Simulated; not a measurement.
## H₃SeO (charge −1): single-point calculation

- system: H₃SeO, charge −1, SMILES [OH-].[SeH2]
- method: RKS PBE0-D4/def2-TZVPPD

The geometry: rigid move from PBE0-D4/def2-TZVP.

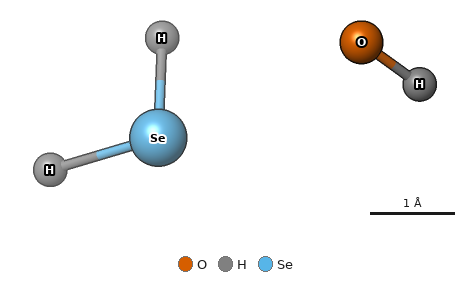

**Figure 1.** The structure as given in the input (ball-and-stick view, seen at a tilt).

### Summary

```tsv
quantity	value
outcome	converged
total energy	−67436.1434 eV
mean-field energy	−67436.0928 eV
dispersion energy	−0.0505 eV
SCF solution under orbital rotations	stable
HOMO	−0.17 eV
LUMO	3.39 eV
hardware	2 threads of Arm Neoverse V1, 23 GiB of memory available, shared host
wall time	2.5 s (CPU time 4.2 s)
peak memory	0.34 GiB
```

### Input
```yaml
crystal:
  periodic: [false, false, false]
  atoms:
    - {symbol: O, position_ang: [0.252097, 0.334903, -1.597675]}
    - {symbol: H, position_ang: [-0.255730, -0.395428, -1.963637]}
    - {symbol: Se, position_ang: [0.408766, -0.261630, 1.236885]}
    - {symbol: H, position_ang: [0.240955, -0.397389, 2.785657]}
    - {symbol: H, position_ang: [-0.644301, 0.749317, 1.290601]}
basis:
  gaussian: {orbitals: "def2-TZVPPD.json"}
total_charge: -1
hamiltonian: {xc: pbe0, dispersion: d4}
output: {orbitals: {seedname: orbitals}}
```

Run as:
```bash
dft run in.yaml --threads 2 --pin off --events-out ev --progress --plain --max-ram 5222MiB
```

### Log
```
Functional definition: PBE0
  name "PBE0"
  cite "Adamo & Barone, J. Chem. Phys. 110, 6158 (1999) doi:10.1063/1.478522"
  cite "Perdew, Burke & Ernzerhof, Phys. Rev. Lett. 77, 3865 (1996) doi:10.1103/PhysRevLett.77.3865"
  parent pbe
  parameter a = 0.25
  parameter kappa = 0.804
  parameter beta = 0.06672455060314922
  exchange = (1 - a)*pbe_x(kappa = kappa, mu = beta*pi^2/3) + a*exact_x
  correlation = pbe_c(beta = beta)
814 factors; their error is unknown
mean field evaluation 1: about -67434.2530 eV, gradient 2.8e1 eV
mean field evaluation 2: about -67358.9376 eV, gradient 1.4e2 eV
mean field evaluation 4: about -67435.7522 eV, gradient 4.8e0 eV
mean field evaluation 8: about -67435.7948 eV, gradient 1.4e-1 eV
mean field evaluation 16: about -67436.0928 eV, gradient 8.7e-5 eV
mean field -67436.09280090 eV, -2478.2307006078 hartree, gradient 8.7e-5 eV, S^2 0.000000; 0 other end points of the search recorded, 0 dependent functions left out
reference -67436.09284502 eV, -2478.2307022290 hartree; 23, 23 occupied and 125, 125 virtual orbitals, 814 factors
Total energy: -67436.14335898 eV, -2478.2325585826 hartree
```

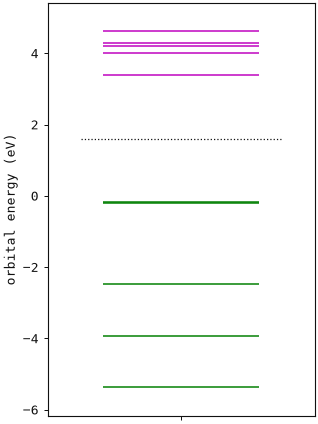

**Figure 2.** Orbital energies near the frontier; the dotted line parts filled from empty levels, and levels within 0.02 eV of each other stand side by side. Highest filled −0.17 eV, lowest empty 3.39 eV, 3.56 eV apart.
